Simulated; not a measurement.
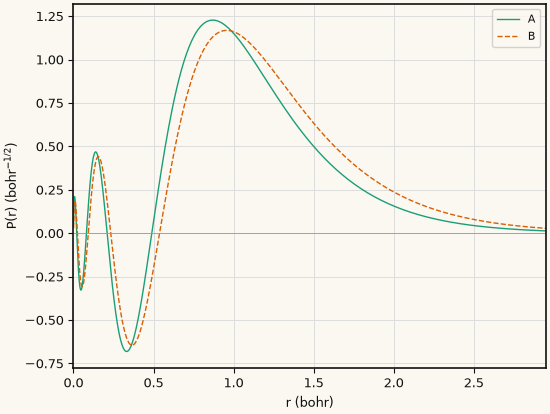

Pt⁺ (Z = 78, 77 electrons) in [Xe] 4f14 5d9 was computed at two levels of relativity: the Dirac run; the non-relativistic run. Computed with the in-house radial solver. Models: Dirac Kohn-Sham, PBEsol, spin-unpolarised, spherical densities, point nucleus and non-relativistic Kohn-Sham, PBEsol, spin-unpolarised, spherical densities, point nucleus.

The plot shows P(r) = r R(r) of the 5s orbital in both runs (large components where relativistic).

### Assign A and B.

A is the Dirac run (⟨r⟩ = 0.954 bohr, eigenvalue −109.9 eV); B is the non-relativistic run (⟨r⟩ = 1.05 bohr, eigenvalue −87.7 eV). Relativity contracts s and p1/2 orbitals.

Run times: of two timed runs behind this, the shorter took 0.16 s of wall time and the longer 0.24 s, on one thread (processor not recorded).
